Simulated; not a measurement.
# Formation energy of H_i in NaI

An H interstitial, placed at a bond centre next to I (H_i) in NaI (Fm3̄m), in a supercell of 54 atoms. The total energies were computed with PBEsol. Formation energies are given with chemical potentials of the pure elements. The solid line is the lowest formation energy, dotted lines continue each charge state, and the slope is the charge.

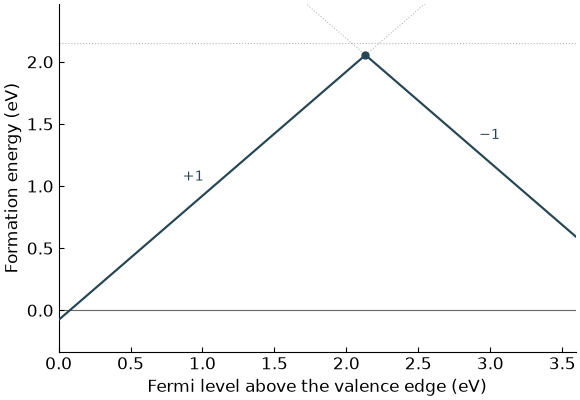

From the valence edge to the conduction edge the lowest charge state goes +1 → −1. The transition level is ε(+1/−1) = 2.13 eV above the valence edge. 0 is never the lowest state: the defect goes from +1 straight to −1, which is called negative-U behaviour. The formation energy is negative below about 0.1 eV; the crystal would take up the defect until the Fermi level leaves that range.

Charge states from +1 to −1 were run. Only this site was run; in some charge states another one may be lower. The corrections for finite cell size reach 0.24 eV. PBEsol gives a gap of 3.59 eV, probably less than the measured one, and it can misplace deep levels by an eV or more. The chemical potential of H is that of the pure element; where a compound with the host's elements holds it more firmly, the true limit is lower, which raises all these energies alike and leaves the levels alone.

Measured cost of this study's runs, whether or not they are used above, all on 4 threads of Arm Neoverse V1, shared host:

| run | level | formula | atoms | charge | k-mesh | cutoff | runs | wall time |
| --- | --- | --- | --- | --- | --- | --- | --- | --- |
| relaxation of atoms | PBEsol | Na27HI27 | 55 | -1 | 1×1×1 | 420 eV | 1 | 8.8 min |
| relaxation of atoms | PBEsol, spin-polarised | Na27HI27 | 55 | 0 | 1×1×1 | 420 eV | 1 | 20 min |
| relaxation of atoms | PBEsol | Na27HI27 | 55 | +1 | 1×1×1 | 420 eV | 1 | 8.2 min |
| SCF and bands | PBEsol | NaI | 2 | 0 | 3×3×3 | 420 eV | 1 | 1.3 s |
| SCF, from a saved state | PBEsol | Na27HI27 | 55 | -1 | 2×2×2 | 420 eV | 1 | 4.3 min |
| SCF, from a saved state | PBEsol, spin-polarised | Na27HI27 | 55 | 0 | 2×2×2 | 420 eV | 2 | 9.2 to 11 min each |
| SCF and fields at the nuclei, from a saved state | PBEsol, spin-polarised | Na27HI27 | 55 | 0 | 2×2×2 | 420 eV | 1 | 9.9 min |
| SCF, from a saved state | PBEsol | Na27HI27 | 55 | +1 | 2×2×2 | 420 eV | 1 | 4.1 min |
| SCF and bands | PBEsol | NaI | 2 | 0 | 6×6×6 | 420 eV | 1 | 1.5 s |
| place-levels (post-processing) | PBEsol | Na27HI27 | 55 | 0 | – | – | 1 | 0.3 s |

Each time is that of one step. Some steps read the files of earlier runs, which need not all be listed here.
